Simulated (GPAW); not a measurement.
**TiO2 (model structure) sheet: optical absorption**

Wanted: the polarisability per area and the absorbance of a TiO2 (model structure) sheet. The structure is a model built here, which may or may not match a known phase. The cell given below was relaxed beforehand with the unnamed code.

Program: GPAW 26.7.0. Level of theory: DFT, PBE, plane-wave PAW (GPAW data sets), scalar-relativistic, RPA, optical limit. Results are calculated unless marked as measured.

## 1. Starting point

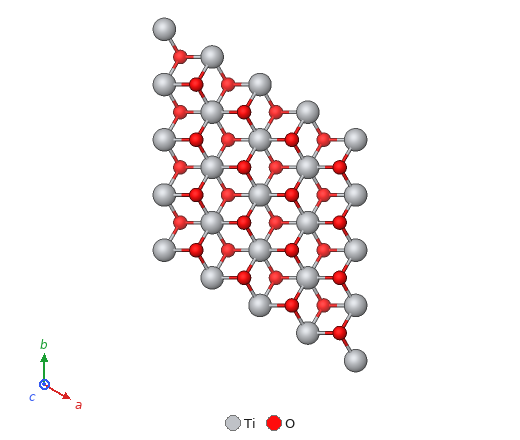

The cell as given, from above (titanium light grey, oxygen red). 4×4×1 cells are drawn. Some periodic images of atoms are drawn too.

The cell holds 3 atoms: 1 Ti and 2 O. Cell: a = 2.989 Å, b = 2.989 Å, c = 18.848 Å, α = 90.0°, β = 90.0°, γ = 120.0°. All S replaced by O in a single layer of TiS2. Vacuum lies along c.

## 2. Ground state

The self-consistent density comes first; it also tells whether there is a gap, which decides the occupations and the need for a Drude term.

This step: DFT, PBE, plane-wave PAW (GPAW data sets), scalar-relativistic, ground state (GPAW 26.7.0).

Contents of gs.py:

```python
from ase import Atoms
from ase.dft.bandgap import bandgap
from gpaw import GPAW, PW, FermiDirac

atoms = Atoms(['Ti', 'O', 'O'],
              cell=[[2.98919468, 0.00000000, 0.00000000],
                    [-1.49459734, 2.58871853, 0.00000000],
                    [0.00000000, 0.00000000, 18.84750000]],
              scaled_positions=[[1.00000000, 1.00000000, 0.50000000],
                                [0.33333333, 0.66666667, 0.44879672],
                                [0.66666667, 0.33333333, 0.55120328]],
              pbc=[True, True, False])
atoms.calc = GPAW(mode=PW(500), xc='PBE', kpts={'size': (9, 9, 1), 'gamma': True},
                  occupations=FermiDirac(0.05), maxiter=150, txt='gs.txt')
print('energy (eV)', atoms.get_potential_energy())
print('Fermi level (eV)', atoms.calc.get_fermi_level())
print('valence electrons', atoms.calc.get_number_of_electrons())
print('gap (eV)', bandgap(atoms.calc, output=None)[0])
print('direct gap (eV)', bandgap(atoms.calc, direct=True, output=None)[0])
atoms.calc.write('gs.gpw')
```

Launch:

```sh
$ OMP_NUM_THREADS=1 python gs.py
```

Numbers of over 12 decimals in the logs are rounded to 6 here.

The program printed:

```text
__  _  _
 | _ |_)|_||  |
 |__||  | ||/\| - 26.7.0

Versions:
  Python: 3.12.14
  ASE:    3.29.0
  Numpy:  2.5.5
  Scipy:  1.18.1
  Libxc:  7.0.0

Input parameters:
  mode=PW(ecut=500.0),
  kpts=MonkhorstPack(size=(9, 9, 1), gamma=True),
  maxiter=150,
  occupations=Occupations(name='fermi-dirac', width=0.05, fixmagmom=False),
  xc=XC(name='PBE')

Diagonalizing LCAO Hamiltonian
Converting LCAO to pw mode

           OTi

        O

Atoms  # Å, Bohr magnetons
|   | symbol |         x |        y |         z |    initial magnetic moments |
| 0 |     Ti |  1.494597 | 2.588719 |  9.423750 | ( 0.0000,  0.0000,  0.0000) |
| 1 |      O | -0.000000 | 1.725812 |  8.458696 | ( 0.0000,  0.0000,  0.0000) |
| 2 |      O |  1.494597 | 0.862906 | 10.388804 | ( 0.0000,  0.0000,  0.0000) |

Unit cell  # Å
| periodic |         x |        y |         z |   lengths |     angles |
|      yes |  2.989195 | 0.000000 |  0.000000 |  2.989195 |  90.000000 |
|      yes | -1.494597 | 2.588719 |  0.000000 |  2.989195 |  90.000000 |
|       no |  0.000000 | 0.000000 | 18.847500 | 18.847500 | 120.000000 |

Number of symmetries: 12
Symmetry operations  # r_c * U_cc + t_c -> r_c
|    | kind |            matrix            |
|  0 |  σ   |  1, 1, 0,  0,-1, 0,  0, 0, 1 |
|  1 |  S6  |  1, 1, 0, -1, 0, 0,  0, 0,-1 |
|  2 |  E   |  1, 0, 0,  0, 1, 0,  0, 0, 1 |
|  3 |  C2  |  1, 0, 0, -1,-1, 0,  0, 0,-1 |
|  4 |  C2  |  0, 1, 0,  1, 0, 0,  0, 0,-1 |
|  5 |  C3  |  0, 1, 0, -1,-1, 0,  0, 0, 1 |
|  6 |  S6  |  0,-1, 0,  1, 1, 0,  0, 0,-1 |
|  7 |  σ   |  0,-1, 0, -1, 0, 0,  0, 0, 1 |
|  8 |  σ   | -1, 0, 0,  1, 1, 0,  0, 0, 1 |
|  9 |  i   | -1, 0, 0,  0,-1, 0,  0, 0,-1 |
| 10 |  C3  | -1,-1, 0,  1, 0, 0,  0, 0, 1 |
| 11 |  C2  | -1,-1, 0,  0, 1, 0,  0, 0,-1 |

BZ-sampling:
  Number of BZ points: 81
  Number of IBZ points: 12

  Monkhorst-Pack size: [9, 9, 1]
  Monkhorst-Pack shift: [0, 0, 0]

K-points  # in reciprocal-cell coordinates
|     |                                coordinates |     weight |
|   0 | (  0.00000000,   0.00000000,   0.00000000) | 0.01234568 |
|   1 | (  0.11111111,   0.00000000,   0.00000000) | 0.07407407 |
|   2 | (  0.22222222,  -0.11111111,   0.00000000) | 0.07407407 |
|   3 | (  0.22222222,   0.00000000,   0.00000000) | 0.07407407 |
|   4 | (  0.33333333,  -0.11111111,   0.00000000) | 0.14814815 |
|   5 | (  0.33333333,   0.00000000,   0.00000000) | 0.07407407 |
|   6 | (  0.33333333,   0.33333333,   0.00000000) | 0.02469136 |
|   7 | (  0.44444444,  -0.22222222,   0.00000000) | 0.07407407 |
|   8 | (  0.44444444,  -0.11111111,   0.00000000) | 0.14814815 |
|   9 | (  0.44444444,   0.00000000,   0.00000000) | 0.07407407 |
| ... |                                            |            |
|  11 | (  0.44444444,   0.44444444,   0.00000000) | 0.07407407 |

Plane wave coefficients: 3801
Cutoff: 500.0 eV

Spin-components: 1 (collinear spins)
Bands:           19
Projectors:      16
Spin-degeneracy: 2
Datatype:        complex128

Parallelization:
  kpt:    1
  domain: 1
  band:   1

Density:
  Valence electrons: 24.0
  Components: 1
  Grid points: [16 16 98]
  Charge: 0.0  # |e|

Potential:
  Grid points: [16 16 98]

species:
  Ti:
    name:    Titanium
    id:
    Z:       22.0
    valence: 12
    core:    10
    charge:  0.0  # [|e|]
    compensation charges:
      type: gauss
      rc: 0.38  # [Å]
      lmax: 2
    cutoffs:
      filter: 2.23  # [Å]
      core: 1.02  # [Å]
    projectors
    | kind |    occ | energy [eV] | rcut [Å] |
    |   3s |  2.000 |     -62.623 |    1.270 |
    |   4s |  2.000 |      -4.466 |    1.270 |
    |   3p |  6.000 |     -38.862 |    1.058 |
    |   4p |  0.000 |      -1.466 |    1.058 |
    |   3d |  2.000 |      -4.258 |    1.058 |
    |    d |        |      22.953 |    1.058 |

    Using partial waves for Ti as LCAO basis

  O:
    name:    Oxygen
    id:
    Z:       8.0
    valence: 6
    core:    2
    charge:  0.0  # [|e|]
    compensation charges:
      type: gauss
      rc: 0.21  # [Å]
      lmax: 2
    cutoffs:
      filter: 1.17  # [Å]
      core: 0.83  # [Å]
    projectors
    | kind |    occ | energy [eV] | rcut [Å] |
    |   2s |  2.000 |     -23.961 |    0.688 |
    |   2p |  4.000 |      -9.029 |    0.598 |
    |    s |        |       3.251 |    0.688 |
    |    p |        |      18.182 |    0.598 |
    |    d |        |       0.000 |    0.619 |

    Using partial waves for O as LCAO basis

Reference energy: -27305.718884  # eV

eigensolver:
  PPCG
  Converge bands: occupied
  niter=2

density mixing:
  MSR1-Mixer
  Pratt-step length: 0.05
  Maximum mixing coefficient: 0.75
  Old densities: 10
  SVD Regularization: 0.005
  Good broyden scale: 1.0
  Trust region scale: 1.0
  Backstep threshold: 4.0
  History deletion threshold: 6.0
  Fourier metric: weight=20.0, sigma=0.015

occupation numbers:
  Fermi-Dirac:
    width: 0.0500  # eV

poisson solver:
  ecut: 4000.0  # eV

xc functional:
  name: PBE with 2 nearest neighbor stencil

convergence criteria:
- Maximum [total energy] change in last 3 cyles: 0.0005 eV / valence electron
- Maximum integral of absolute [dens]ity change: 0.0001 electrons / valence electron
- Maximum integral of absolute [eigenst]ate change: 4e-08 eV^2 / valence electron
maximum number of iterations: 150

SCF iterations
|iter     |      energy | eigst |  dens |
|iter:   1||  -29.099735 | -0.18 |       |
|iter:   2||  -27.691776 | -1.77 | -0.80 |
|iter:   3||  -25.102292 | -0.70 | -0.86 |
|iter:   4||  -24.930331 | -1.79 | -1.35 |
|iter:   5||  -24.912253 | -2.34 | -1.57 |
|iter:   6||  -24.907691 | -3.11 | -1.98 |
|iter:   7||  -24.907816c| -4.17 | -2.72 |
|iter:   8||  -24.907826c| -4.92 | -3.39 |
|iter:   9||  -24.907828c| -5.38 | -3.83 |
|iter:  10||  -24.907828c| -5.93 | -4.62c|
|iter:  11||  -24.907828c| -6.36 | -5.26c|
|iter:  12||  -24.907828c| -6.84 | -5.90c|
|iter:  13||  -24.907828c| -7.25 | -6.45c|
|iter:  14||  -24.907828c| -7.61c| -6.84c|

Converged in 14 steps
SCF loop duration: 16.442 s (1.174 s/step)
Energy contributions relative to reference atoms: (reference = -27305.718884)

Energy contributions:
  Kinetic:          21.840729
  Coulomb:         -26.027948
  Zero:              0.206465
  External:          0.000000
  Xc:              -20.927074
  Entropy:          -0.000000
  Spinorbit:         0.000000
  ----------------------------
  Free energy:     -24.907828
  Extrapolated:    -24.907828

dipole moment: (-4.814138, -8.338332, 0.000005)  # |e|*Ang

Fermi level: -4.381
Eigenvalues  # (at kpt = [0.000, 0.000, 0.000])
| band index |      eig [eV] | occ [0-2] |
|          0 |       -61.762 |     2.000 |
|        ... |               |           |
|          4 |       -22.892 |     2.000 |
|          5 |       -21.138 |     2.000 |
|          6 |        -9.092 |     2.000 |
|          7 |        -9.076 |     2.000 |
|          8 |        -9.076 |     2.000 |
|          9 |        -6.109 |     2.000 |
|         10 |        -5.644 |     2.000 |
|         11 |        -5.644 |     2.000 |
|         12 |        -2.736 |     0.000 |
|         13 |        -2.736 |     0.000 |
|         14 |        -1.029 |     0.000 |
|         15 |         1.440 |     0.000 |
|         16 |         1.440 |     0.000 |
|         17 |         1.921 |     0.000 |
|         18 |         2.410 |     0.000 |

Gap: 2.764 eV
Transition (v -> c):
  (s=0, k=4, n=11, [0.33, -0.11, 0.00]) -> (s=0, k=0, n=12, [0.00, 0.00, 0.00])
Direct/indirect transitions are different
Direct gap: 2.908 eV
Transition at: (s=0, k=0, n=11, [0.00, 0.00, 0.00])
vacuum-level: 2.845  # V

--- standard output ---
energy (eV) -24.907828
Fermi level (eV) -4.381366
valence electrons 24.0
gap (eV) 2.763621
direct gap (eV) 2.907639
```

Elapsed: 18 s, on 1 thread of Arm Neoverse V1, shared host; peak memory 0.18 GiB.

Read-outs, printed or worked out from the files:

- energy: -24.91 eV
- Fermi energy: -4.381 eV
- gap on the k-mesh: 2.764 eV
- direct gap on the mesh: 2.908 eV
- electrons: 24

There is a gap, 2.76 eV on this mesh (points off the mesh can give less), so no carriers' term is needed.

## 3. Bands for the response

The response needs many more empty bands than the density does.

This step: DFT, PBE, plane-wave PAW (GPAW data sets), scalar-relativistic, bands at fixed density (GPAW 26.7.0).

Contents of nscf.py:

```python
from ase.dft.bandgap import bandgap
from gpaw import GPAW, FermiDirac

calc = GPAW('gs.gpw').fixed_density(kpts={'size': (24, 24, 1), 'gamma': True}, nbands=37, convergence={'bands': 31},
                                    occupations=FermiDirac(0.001), txt='nscf.txt')
print('gap (eV)', bandgap(calc, output=None)[0])
print('direct gap (eV)', bandgap(calc, direct=True, output=None)[0])
calc.write('full.gpw', mode='all')
```

Launch:

```sh
$ OMP_NUM_THREADS=1 python nscf.py
```

The program printed:

```text
Diagonalizing LCAO Hamiltonian
Converting LCAO to pw mode
convergence criteria:
- Maximum integral of absolute [eigenst]ate change: 4e-08 eV^2 / valence electron
maximum number of iterations: 150

SCF iterations
|iter     |      energy | eigst |  dens |
|iter:   1||             | +2.87 |       |
|iter:   2||             | +1.47 |       |
|iter:   3||             | +0.20 |       |
|iter:   4||             | -0.91 |       |
|iter:   5||             | -1.98 |       |
|iter:   6||             | -2.78 |       |
|iter:   7||             | -3.73 |       |
|iter:   8||             | -4.62 |       |
|iter:   9||             | -5.60 |       |
|iter:  10||             | -6.43 |       |
|iter:  11||             | -7.29 |       |
|iter:  12||             | -7.86c|       |
SCF steps: 12
  __  _  _
 | _ |_)|_||  |
 |__||  | ||/\| - 26.7.0

Versions:
  Python: 3.12.14
  ASE:    3.29.0
  Numpy:  2.5.5
  Scipy:  1.18.1
  Libxc:  7.0.0

Input parameters:
  mode=PW(ecut=500.0),
  convergence={'bands': 31},
  gpts=array([16, 16, 98]),
  kpts=MonkhorstPack(size=(24, 24, 1), gamma=True),
  maxiter=150,
  nbands=37,
  occupations=Occupations(name='fermi-dirac', width=0.001, fixmagmom=False),
  parallel={},
  xc=XC(name='PBE')

--- standard output ---
gap (eV) 2.718179
direct gap (eV) 2.907639
```

Elapsed: 2.1 min, on 1 thread; peak memory 0.36 GiB.

Read-outs, printed or worked out from the files:

- gap on the k-mesh: 2.718 eV

## 4. Dielectric function, RPA

Transitions between filled and empty bands, summed over the zone, give the optical response, so mesh, band count and broadening shape it.

The induced potential is part of this response.

This step: DFT, PBE, plane-wave PAW (GPAW data sets), scalar-relativistic, RPA, optical limit (GPAW 26.7.0).

Contents of df.py:

```python
from gpaw.response.df import DielectricFunction

df = DielectricFunction('full.gpw', frequencies={'type': 'nonlinear', 'domega0': 0.03, 'omega2': 8},
                        ecut=50,
                        eta=0.05,
                        nbands=31,
                        truncation='2D',
                        txt='df.txt')
for direction in ['x', 'z']:
    df.get_polarizability(xc='RPA', direction=direction, filename=f'df_{direction}.csv')
```

Launch:

```sh
$ OMP_NUM_THREADS=1 python df.py
```

The program printed:

```text
Using integrator: PointIntegrator
NonLinearFrequencyDescriptor(from 0.000 to 78.754 eV, 518 points)
Nonperiodic BCs:  [False False  True]
Using integrator: PointIntegrator
NonLinearFrequencyDescriptor(from 0.000 to 78.754 eV, 518 points)
Nonperiodic BCs:  [False False  True]

Calculating chi0 body with:
    Ground state adapter containing:
    Number of spins: 1
    Number of kpoints: 576
    Number of irreducible kpoints: 61
    Number of completely occupied states: 12
    Number of partially occupied states: 12

    Linear response parametrization:
    q_c: [0.0, 0.0, 0.0]
    Number of frequency points: 518
    Planewave cutoff: 50.0
    Number of bands: 31
    Number of planewaves: 123
    Broadening (eta): 0.05

Integrating chi0 body.

Symmetries of q_c:
    Direct symmetries (Uq -> q): 12
    Indirect symmetries (TUq -> q): 0
In total 12 allowed symmetries.

61 groups of equivalent kpoints. 89.409722% reduction.

Integral kind: spectral function

Calculating chi0 optical extensions with:
    Ground state adapter containing:
    Number of spins: 1
    Number of kpoints: 576
    Number of irreducible kpoints: 61
    Number of completely occupied states: 12
    Number of partially occupied states: 12

    Linear response parametrization:
    Number of frequency points: 518
    Planewave cutoff: 50.0
    Number of bands: 31
    Number of planewaves: 123
    Broadening (eta): 0.05
Integrating chi0 head and wings.

Symmetries of q_c:
    Direct symmetries (Uq -> q): 12
    Indirect symmetries (TUq -> q): 0
In total 12 allowed symmetries.

61 groups of equivalent kpoints. 89.409722% reduction.

Integral kind: spectral function wings
```

Wall time 27 s (1 thread); peak memory 0.63 GiB.

Numbers from this step:

| Item | Value |
| --- | --- |
| static polarisability along x | 1.936 Å |

The absorbance of the free sheet, E ∥ x has structure finer than the step of the table below, so its rows give means over 0.5 eV, whole bins alone (the curve runs from 0 to 11.6 eV). Peaks (eV: height): 3.68: 6.05, 4.42: 10.7, 5.51: 8.87, 6.07: 13.5, 7.15: 15.6, 8.03: 13.2, 9.75: 7.04.

Sum at mesh points, not converged in k; values under the direct gap are tails of Lorentzian lines. Table of absorbance of the free sheet, E ∥ x by photon energy; means over each step:

```tsv
photon energy (eV)	absorbance of the free sheet, E ∥ x (%)
0.5	0.00137
1.0	0.00567
1.5	0.0151
2.0	0.0371
2.5	0.122
3.0	1.89
3.5	4.50
4.0	4.74
4.5	8.74
5.0	6.77
5.5	6.95
6.0	9.59
6.5	11.8
7.0	14.1
7.5	10.3
8.0	9.74
8.5	4.76
9.0	4.19
9.5	4.11
10.0	3.66
10.5	1.57
11.0	1.04
```

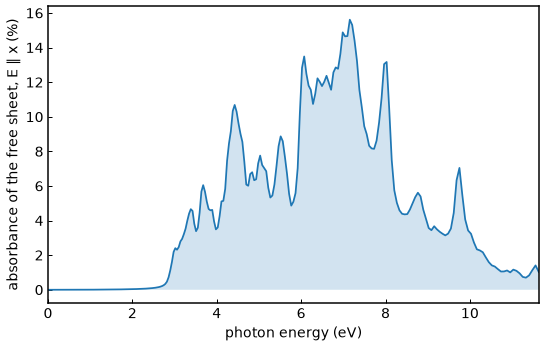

Absorbance of the free sheet, E ∥ x, plotted against photon energy.

The Im polarisability per area has structure finer than the step of the table below, so its rows give means over 0.5 eV, whole bins alone (the curve runs from 0 to 11.6 eV). Peaks (eV: height): E ∥ x 3.38: 2.27, 3.68: 2.75, 4.42: 4.26, 5.51: 2.78, 6.07: 4.06, 7.15: 4.10, 8.03: 2.99; E ∥ z 8.21: 0.0771, 9.48: 0.0731.

Sum at mesh points, not converged in k; values under the direct gap are tails of Lorentzian lines. Table of Im polarisability per area by photon energy; means over each step:

```tsv
photon energy (eV)	E ∥ x (Å)	E ∥ z (Å)
0.5	0.00394	3.8e-5
1.0	0.00868	7.8e-5
1.5	0.0156	1.2e-4
2.0	0.0288	1.7e-4
2.5	0.0753	2.3e-4
3.0	0.994	4.6e-4
3.5	2.12	0.00169
4.0	1.96	0.00215
4.5	3.38	0.00432
5.0	2.29	0.00657
5.5	2.14	0.00987
6.0	2.81	0.0102
6.5	3.26	0.0112
7.0	3.72	0.0114
7.5	2.43	0.00645
8.0	2.15	0.0476
8.5	0.925	0.0489
9.0	0.767	0.0419
9.5	0.710	0.0595
10.0	0.605	0.0319
10.5	0.240	0.0371
11.0	0.151	0.0449
```

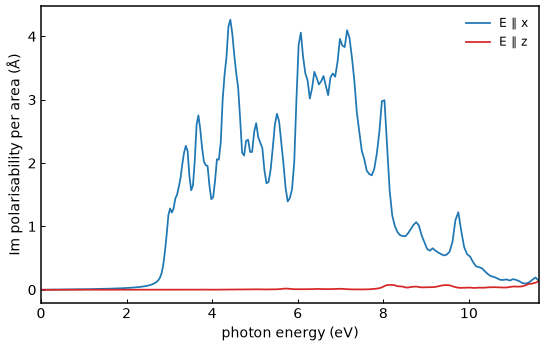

Im polarisability per area, plotted against photon energy.

## 5. Outcome

| Quantity | Value |
| --- | --- |
| static polarisability along x | 1.94 Å |

At this level (PBE, RPA) the TiO2 sheet has a static in-plane polarisability of 1.94 Å and absorbs 0.1 % of green light at normal incidence. On the mesh the gap is 2.72 eV and the least direct gap 2.91 eV, so on this mesh the band edges lie at different points. Excitons and phonon-assisted transitions are missing; PBE gaps are as a rule too small, which pulls the onset down and the polarisability up. The curves end at 12 eV, about where the summed bands run out. GPAW gives the polarisability directly, with the Coulomb interaction cut off across the sheet. In this version of GPAW the matrix elements of the optical limit are incomplete, which can lower ε − 1 by up to a tenth where first-row anions or d states rule, and shift it by more in d metals. The sum runs over mesh points 0.10 Å⁻¹ apart with no interpolation, so peaks are partly noise of the mesh and static values carry its error.

[Machine, clock and banner lines and Python warnings are left out of the logs.]

[Logs are printed without paths, hosts, clocks, repeated set-up lines and the standing remarks that a program may print on its own settings, such as how far it seeks lower states.]

[Hosts, paths, dates, database ids (printed as entryN), source tags and the programs' standing remarks are cut or masked in the printed files.]
